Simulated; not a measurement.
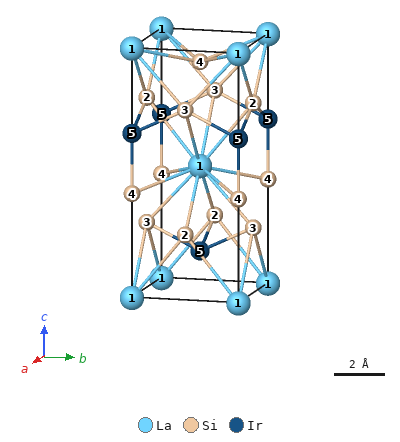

*The input geometry (ball-and-stick view of the cell 2 times as large as that of the calculation, set on its symmetry axes, seen slightly off an axis; atoms are numbered from 1 in the order of the input).*

# Run report: LaIrSi3, geometry relaxation (part 1 of 2)

System: LaIrSi3 (I4mm, 5 atoms in the cell).
Method: DFT, PBE, plane waves, PAW, no spin polarisation.

The structure derives from an entry of the Crystallography Open Database. Figures and captions count atoms from 1; the log counts them from 0 in places.

### Input
```yaml
crystal:
  lattice:
    - [-2.2211325705, 2.2211325705, 5.1017568041]
    - [2.2211325705, -2.2211325705, 5.1017568041]
    - [2.2211325705, 2.2211325705, -5.1017568041]
  atoms:
    - { symbol: La, position: [-0.0033570911, -0.0033570911, 0.0] }
    - { symbol: Si, position: [0.7606606832, 0.2606606832, 0.5] }
    - { symbol: Si, position: [0.2606606832, 0.7606606832, 0.5] }
    - { symbol: Si, position: [0.4151468303, 0.4151468303, 0.0] }
    - { symbol: Ir, position: [0.6563888945, 0.6563888945, 0.0] }
basis:
  ecutwfc: 240.0
kpoints:
  mp_grid: { grid: [12, 12, 12] }
hamiltonian:
  xc: pbe
scf:
  occupations: { method: fermi_dirac, width: 0.15 }
output:
  forces: true
  stress: true
  eigenvalues: true
  write_density: true
  write_potential: true
  elf: true
  volumetric_format: npy
relax:
  adjacent_minimum: "off"
  f_tol: 0.01
  max_steps: 30
  cell: { stress_tol: 0.1, fix: [volume] }
```

Run as:
```bash
dft run input.yaml --threads 1 --pin off --max-ram 2560MiB --backend cpu --events-out ev --progress --plain --runs-dir out
```

### Output
```
Warning: basis.ecutwfc = 240 eV is below the records' recommended 420 eV, and the density's cutoff is lower with it unless basis.ecutrho_ratio is high enough to keep the records' density cutoff: compare with a run at a higher cutoff
band count auto-derived: 26 (N_el = 40.0; filled up to band 20; 25 by the electrons, moments and atoms)
Engine: dft, x86_64-unknown-linux-gnu
Pseudopotentials: kind: paw
Pseudopotential: La, paw, valence charge 11, recommended cutoff 420 eV (normal), La.paw
Pseudopotential: Si, paw, valence charge 4, recommended cutoff 420 eV (normal), Si.paw
Pseudopotential: Ir, paw, valence charge 17, recommended cutoff 420 eV (normal), Ir.paw
Functional definition: PBE
  parameter kappa = 0.804
  parameter beta = 0.06672455060314922
  exchange = pbe_x(kappa = kappa, mu = beta*pi^2/3)
  correlation = pbe_c(beta = beta)
Crystal: 5 atoms, lattice volume = 100.677 Å³
Basis set: ecut = 240 eV, 849 PW (Γ), exchange–correlation on 64×64×64 points (8 copies of the dense FFT grid, shifted against one another)
Bands: 26, of which v1, the nominal top of the filled ones, is band 20 counted from 1 (19 counted from 0)
Symmetry: 8 space group operations
Space group: I4mm (ITA 107), of the structure as read, at distance tolerance 4.7e-5 Å
k-points: 163 of 1728 (time reversal used)
Non-local potential: La, projectors of the file, l = 0: 3, l = 1: 2, l = 2: 2, l = 3: 3
Non-local potential: Si, projectors of the file, l = 0: 2, l = 1: 2, l = 2: 2
Non-local potential: Ir, projectors of the file, l = 0: 3, l = 1: 2, l = 2: 2, l = 3: 1
PAW form: soft (Blöchl's): semilocal exchange-correlation on the pseudo side does not see the compensation charge
PAW one-centre angular grid: La, 590 points (default); XC on 64 Gauss nodes
PAW one-centre angular grid: Si, 110 points (default); XC on 64 Gauss nodes
PAW one-centre angular grid: Ir, 590 points (default); XC on 64 Gauss nodes
Initial density: superposition of atomic densities (neutral atoms: chi_scale 0, normalization atom), corrected by the library's trained network
Initial wavefunctions: pseudopotential atomic-orbital guess
Functional: x = pbe(κ = 0.804, μ = 0.2195149727645171), c = pbe(β = 0.06672455060314922)
SCF iter   1: F=—  HF=-20094.000954 eV  |F-HF|=—  |Δ(HF+E_count)|=         —  Δρ=2.38e-2  dr2=3.41e-1  ethr=1.77e-3  ⟨swp⟩=5.4  Hψ=17145  notcnv=0
preconditioner: auto → Kerker (q_TF=auto, 2.339 Å⁻¹)  [metal: Δε(μ)=0.013 eV  Ē_g=8.379 eV  σ=0.150 eV  W_gap=0.02  n_scr=22 (ndim 8)  ℏωp=20.3 eV  f_vac=0.000  D(μ)=1.70/eV (n_scr^D=10)]
SCF iter   2: F=—  HF=-20093.926210 eV  |F-HF|=—  |Δ(HF+E_count)|=   7.47e-2  Δρ=1.11e-2  dr2=6.10e-2  ethr=8.54e-4  ⟨swp⟩=2.4  Hψ=8048  notcnv=0
SCF iter   3: F=—  HF=-20093.916368 eV  |F-HF|=—  |Δ(HF+E_count)|=   9.84e-3  Δρ=5.25e-3  dr2=8.51e-3  ethr=1.52e-4  ⟨swp⟩=2.4  Hψ=7501  notcnv=0
SCF iter   4: F=—  HF=-20093.914417 eV  |F-HF|=—  |Δ(HF+E_count)|=   1.95e-3  Δρ=3.28e-4  dr2=1.66e-4  ethr=2.13e-5  ⟨swp⟩=2.0  Hψ=7239  notcnv=0
SCF iter   5: F=—  HF=-20093.914413 eV  |F-HF|=—  |Δ(HF+E_count)|=   4.65e-6  Δρ=7.31e-5  dr2=1.12e-5  ethr=4.15e-7  ⟨swp⟩=2.9  Hψ=7032  notcnv=0
SCF iter   6: F=—  HF=-20093.914248 eV  |F-HF|=—  |Δ(HF+E_count)|=   1.65e-4  Δρ=2.31e-5  dr2=1.13e-6  ethr=2.80e-8  ⟨swp⟩=2.4  Hψ=6412  notcnv=0
SCF iter   7: F=-20093.914248 eV  HF=-20093.914248 eV  |F-HF|=3.33e-8  |Δ(HF+E_count)|=   7.31e-8  Δρ=5.08e-6  dr2=5.29e-8  ethr=2.50e-10  ⟨swp⟩=8.4  Hψ=29847  notcnv=0
SCF 1 converged in 7 iterations: F = -20093.914248 eV  dr2 = 5.29e-8
  greatest PAW one-centre occupation: 1.020 electrons in one spin orbital (limit 2), on the Ir atom at site 4 (counted from 0), in its partial waves of l = 1
relax step   1: F+E_penalty+E_count = -20093.91424770 eV  Δ(F+E_penalty+E_count) = +0.000e0 eV  max|allowed force component| = 1.498e-1 eV/Å  Δτ_max = 0.0000 Å  P = -9.562 GPa  Ω = 100.677 Å³  fix = [volume]  reactions: volume -9.562 GPa  (7 SCF iters, dr2 threshold 1.00e-7 eV, accepted)
Basis set: ecut = 240 eV, 841 PW (Γ), exchange–correlation on 64×64×64 points (8 copies of the dense FFT grid, shifted against one another)
Initial density: handed on by an earlier stage of this run
Initial wavefunctions: those handed on with the density
iter 1 solved again at ethr=9.26e-6 eV; its pass at ethr=3.10e-3 eV (dr2=3.70e-3 eV) is discarded
SCF iter   1: F=—  HF=-20093.918462 eV  |F-HF|=—  |Δ(HF+E_count)|=         —  Δρ=1.99e-3  dr2=3.75e-3  ethr=9.26e-6  ⟨swp⟩=1.5  Hψ=24942  notcnv=0
preconditioner: auto → Kerker (q_TF=auto, 2.339 Å⁻¹)  [metal: Δε(μ)=0.004 eV  Ē_g=8.378 eV  σ=0.150 eV  W_gap=0.01  n_scr=22 (ndim 8)  ℏωp=20.3 eV  f_vac=0.000  D(μ)=1.70/eV (n_scr^D=10)]
SCF iter   2: F=—  HF=-20093.917674 eV  |F-HF|=—  |Δ(HF+E_count)|=   7.88e-4  Δρ=1.03e-3  dr2=1.29e-3  ethr=9.26e-6  ⟨swp⟩=2.0  Hψ=7258  notcnv=0
SCF iter   3: F=—  HF=-20093.917355 eV  |F-HF|=—  |Δ(HF+E_count)|=   3.19e-4  Δρ=4.15e-4  dr2=3.89e-4  ethr=3.22e-6  ⟨swp⟩=2.0  Hψ=7007  notcnv=0
SCF iter   4: F=—  HF=-20093.917123 eV  |F-HF|=—  |Δ(HF+E_count)|=   2.31e-4  Δρ=1.21e-4  dr2=2.51e-5  ethr=9.72e-7  ⟨swp⟩=2.0  Hψ=5584  notcnv=0
SCF iter   5: F=—  HF=-20093.917118 eV  |F-HF|=—  |Δ(HF+E_count)|=   5.10e-6  Δρ=2.57e-5  dr2=8.70e-7  ethr=6.27e-8  ⟨swp⟩=2.1  Hψ=6351  notcnv=0
SCF iter   6: F=-20093.917118 eV  HF=-20093.917118 eV  |F-HF|=3.71e-9  |Δ(HF+E_count)|=   5.44e-8  Δρ=4.91e-6  dr2=3.12e-8  ethr=1.25e-9  ⟨swp⟩=10.3  Hψ=29023  notcnv=0
SCF 2 converged in 6 iterations: F = -20093.917118 eV  dr2 = 3.12e-8
  greatest PAW one-centre occupation: 1.021 electrons in one spin orbital (limit 2), on the Ir atom at site 4 (counted from 0), in its partial waves of l = 1
relax step   2: F+E_penalty+E_count = -20093.91711816 eV  Δ(F+E_penalty+E_count) = -2.870e-3 eV  max|allowed force component| = 3.966e-2 eV/Å  Δτ_max = 0.0174 Å  P = -9.204 GPa  Ω = 100.677 Å³  energy of the carried Pulay correction = -2.793e-15 eV  fix = [volume]  reactions: volume -9.204 GPa  (6 SCF iters, dr2 threshold 5.00e-7 eV, accepted)
iter 1 solved again at ethr=3.56e-6 eV; its pass at ethr=3.10e-3 eV (dr2=1.43e-3 eV) is discarded
SCF iter   1: F=—  HF=-20093.918358 eV  |F-HF|=—  |Δ(HF+E_count)|=         —  Δρ=8.24e-4  dr2=1.43e-3  ethr=3.56e-6  ⟨swp⟩=2.4  Hψ=27206  notcnv=0
preconditioner: auto → Kerker (q_TF=auto, 2.339 Å⁻¹)  [metal: Δε(μ)=0.011 eV  Ē_g=8.388 eV  σ=0.150 eV  W_gap=0.02  n_scr=22 (ndim 8)  ℏωp=20.3 eV  f_vac=0.000  D(μ)=1.68/eV (n_scr^D=10)]
SCF iter   2: F=—  HF=-20093.918173 eV  |F-HF|=—  |Δ(HF+E_count)|=   1.85e-4  Δρ=4.75e-4  dr2=5.04e-4  ethr=3.56e-6  ⟨swp⟩=1.0  Hψ=4246  notcnv=0
SCF iter   3: F=—  HF=-20093.918066 eV  |F-HF|=—  |Δ(HF+E_count)|=   1.07e-4  Δρ=1.18e-4  dr2=3.19e-5  ethr=1.26e-6  ⟨swp⟩=2.0  Hψ=5769  notcnv=0
SCF iter   4: F=—  HF=-20093.917906 eV  |F-HF|=—  |Δ(HF+E_count)|=   1.60e-4  Δρ=6.34e-5  dr2=7.37e-6  ethr=7.97e-8  ⟨swp⟩=2.0  Hψ=5876  notcnv=0
SCF iter   5: F=-20093.917904 eV  HF=-20093.917904 eV  |F-HF|=1.38e-8  |Δ(HF+E_count)|=   1.12e-6  Δρ=1.76e-5  dr2=3.94e-7  ethr=1.25e-9  ⟨swp⟩=9.0  Hψ=31708  notcnv=0
SCF 3 converged in 5 iterations: F = -20093.917904 eV  dr2 = 3.94e-7
relax step   3: F+E_penalty+E_count = -20093.91790440 eV  Δ(F+E_penalty+E_count) = -7.862e-4 eV  max|allowed force component| = 5.646e-2 eV/Å  Δτ_max = 0.0157 Å  P = -9.051 GPa  Ω = 100.677 Å³  energy of the carried Pulay correction = -1.117e-14 eV  fix = [volume]  reactions: volume -9.051 GPa  (5 SCF iters, dr2 threshold 5.00e-7 eV, accepted)
iter 1 solved again at ethr=9.65e-7 eV; its pass at ethr=3.10e-3 eV (dr2=3.86e-4 eV) is discarded
SCF iter   1: F=—  HF=-20093.919098 eV  |F-HF|=—  |Δ(HF+E_count)|=         —  Δρ=5.48e-4  dr2=3.60e-4  ethr=9.65e-7  ⟨swp⟩=2.7  Hψ=24821  notcnv=0
preconditioner: auto → Kerker (q_TF=auto, 2.339 Å⁻¹)  [metal: Δε(μ)=0.004 eV  Ē_g=8.389 eV  σ=0.150 eV  W_gap=0.01  n_scr=22 (ndim 8)  ℏωp=20.3 eV  f_vac=0.000  D(μ)=1.69/eV (n_scr^D=10)]
SCF iter   2: F=—  HF=-20093.918877 eV  |F-HF|=—  |Δ(HF+E_count)|=   2.21e-4  Δρ=2.89e-4  dr2=1.14e-4  ethr=9.01e-7  ⟨swp⟩=1.6  Hψ=5668  notcnv=0
SCF iter   3: F=—  HF=-20093.918853 eV  |F-HF|=—  |Δ(HF+E_count)|=   2.38e-5  Δρ=9.27e-5  dr2=1.93e-5  ethr=2.85e-7  ⟨swp⟩=2.1  Hψ=6041  notcnv=0
SCF iter   4: F=—  HF=-20093.918850 eV  |F-HF|=—  |Δ(HF+E_count)|=   3.03e-6  Δρ=3.01e-5  dr2=1.90e-6  ethr=4.82e-8  ⟨swp⟩=2.0  Hψ=5686  notcnv=0
SCF iter   5: F=-20093.918850 eV  HF=-20093.918850 eV  |F-HF|=1.47e-8  |Δ(HF+E_count)|=   4.22e-7  Δρ=9.58e-6  dr2=1.13e-7  ethr=1.25e-9  ⟨swp⟩=10.0  Hψ=30373  notcnv=0
SCF 4 converged in 5 iterations: F = -20093.918850 eV  dr2 = 1.13e-7
relax step   4: F+E_penalty+E_count = -20093.91884980 eV  Δ(F+E_penalty+E_count) = -9.454e-4 eV  max|allowed force component| = 7.293e-3 eV/Å  Δτ_max = 0.0082 Å  P = -9.169 GPa  Ω = 100.677 Å³  energy of the carried Pulay correction = +9.160e-13 eV  fix = [volume]  reactions: volume -9.169 GPa  (5 SCF iters, dr2 threshold 5.00e-7 eV, accepted)
Initial wavefunctions: pseudopotential atomic-orbital guess (no wavefunctions were taken with the density)
iter 1 solved again at ethr=1.29e-7 eV; its pass at ethr=3.10e-3 eV (dr2=5.16e-5 eV) is discarded
SCF iter   1: F=—  HF=-20093.919266 eV  |F-HF|=—  |Δ(HF+E_count)|=         —  Δρ=4.24e-5  dr2=5.53e-7  ethr=1.29e-7  ⟨swp⟩=4.0  Hψ=29871  notcnv=0
preconditioner: auto → Kerker (q_TF=auto, 2.339 Å⁻¹)  [metal: Δε(μ)=0.004 eV  Ē_g=8.386 eV  σ=0.150 eV  W_gap=0.01  n_scr=22 (ndim 8)  ℏωp=20.3 eV  f_vac=0.000  D(μ)=1.69/eV (n_scr^D=10)]
SCF iter   2: F=—  HF=-20093.919101 eV  |F-HF|=—  |Δ(HF+E_count)|=   1.65e-4  Δρ=2.25e-5  dr2=1.63e-7  ethr=1.38e-9  ⟨swp⟩=2.0  Hψ=6816  notcnv=0
SCF iter   3: F=—  HF=-20093.919101 eV  |F-HF|=—  |Δ(HF+E_count)|=   7.45e-8  Δρ=2.62e-6  dr2=9.44e-9  ethr=4.08e-10  ⟨swp⟩=2.3  Hψ=6611  notcnv=0
SCF iter   4: F=—  HF=-20093.919101 eV  |F-HF|=—  |Δ(HF+E_count)|=  6.29e-10  Δρ=1.56e-6  dr2=5.20e-9  ethr=2.36e-11  ⟨swp⟩=2.0  Hψ=6007  notcnv=0
SCF iter   5: F=—  HF=-20093.919101 eV  |F-HF|=—  |Δ(HF+E_count)|=  4.04e-10  Δρ=6.88e-7  dr2=9.51e-10  ethr=1.30e-11  ⟨swp⟩=2.0  Hψ=5668  notcnv=0
SCF iter   6: F=-20093.919101 eV  HF=-20093.919101 eV  |F-HF|=1.46e-11  |Δ(HF+E_count)|=  1.09e-10  Δρ=1.56e-7  dr2=4.76e-11  ethr=1.00e-12  ⟨swp⟩=6.3  Hψ=19336  notcnv=0
SCF 5 converged in 6 iterations: F = -20093.919101 eV  dr2 = 4.76e-11
relax step   5: F+E_penalty+E_count = -20093.91910127 eV  Δ(F+E_penalty+E_count) = -2.515e-4 eV  max|allowed force component| = 7.447e-3 eV/Å  Δτ_max = 0.0000 Å  P = -9.174 GPa  Ω = 100.677 Å³  fix = [volume]  reactions: volume -9.174 GPa  stress off target by 3.81e-2 GPa on what of the cell is left free  SCF on the basis re-selected at this cell (its energy is not comparable with the rows above)  (6 SCF iters)
```

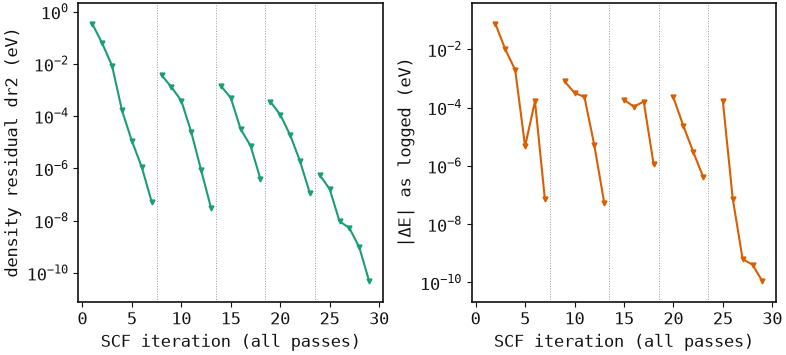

*Convergence of the self-consistent field: density residual dr2 and size of the energy change against the SCF iteration. The dotted lines part the SCF passes of the relaxation: geometry steps, rejected trials and re-solves on a re-selected basis.*

The 5 passes take 5 to 7 iterations each, 29 in all.

Time and hardware: the PBE fixed-volume relaxation behind this (5 atoms in its input) needed 50 s of wall time on one thread of AMD EPYC 9R45 (Zen 5), with a peak memory of 0.6 GiB. The host was shared with other jobs. The program was a development build.
